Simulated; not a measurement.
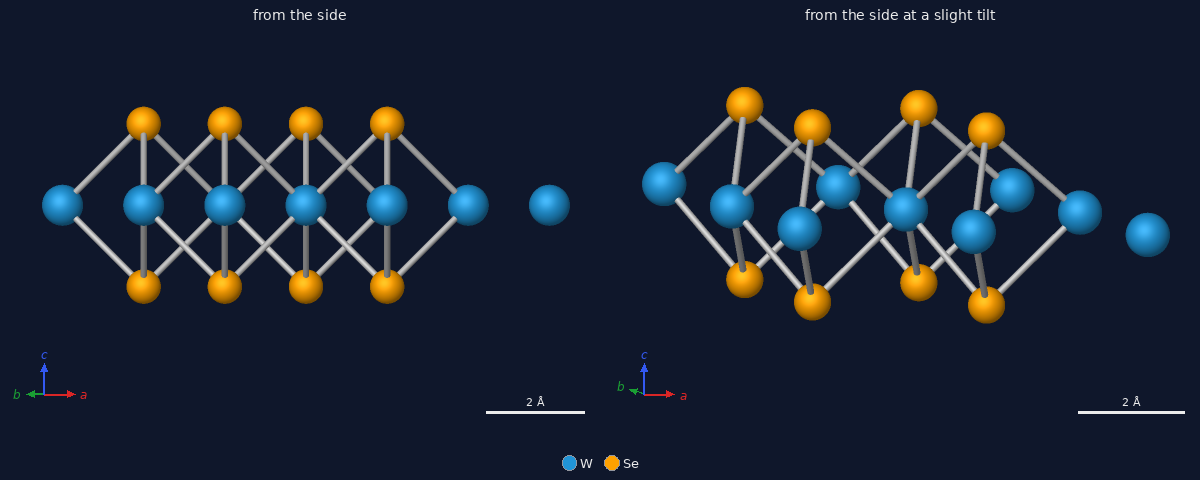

A ball-and-stick picture of a periodic sheet, seen from the side and from the side at a slight tilt. The surface normal points up in side views; the vacuum is left out. 2×2 cells are drawn in the plane, with atoms at the edges repeated.

The cell holds 1 W, 2 Se.

Are the two faces alike, and what ends them?

Answer. The top face ends in Se, the bottom face in Se. The two faces are alike.

How thick is it?

Answer. About 3.3 Å from the lowest to the highest atom.

State the number of planes and their content from above.

Answer. Three planes: Se / W / Se.

What is bonded to what?

Answer. W bonds to six Se in a trigonal prismatic arrangement at about 2.5 Å. Each Se atom is coordinated by three W in a trigonal pyramidal arrangement at about 2.5 Å. Not all metal-metal contacts are counted. The bonds build WSe2 layers parallel to the surface.

Origin of the cell: a structure listed in the Materials Project. The cell was then strained or its atoms displaced on purpose. The atoms were relaxed in a fixed cell with DFT r2SCAN, scalar-relativistic, plane waves, PAW.

Timing: the r2SCAN relaxation behind this (3 atoms in its input) needed 4.3 min of wall time on one thread of Intel Xeon at 2.5 GHz (Skylake/Cascade Lake), with a peak memory of 0.78 GiB. The host was shared with other jobs. The program was a development build.
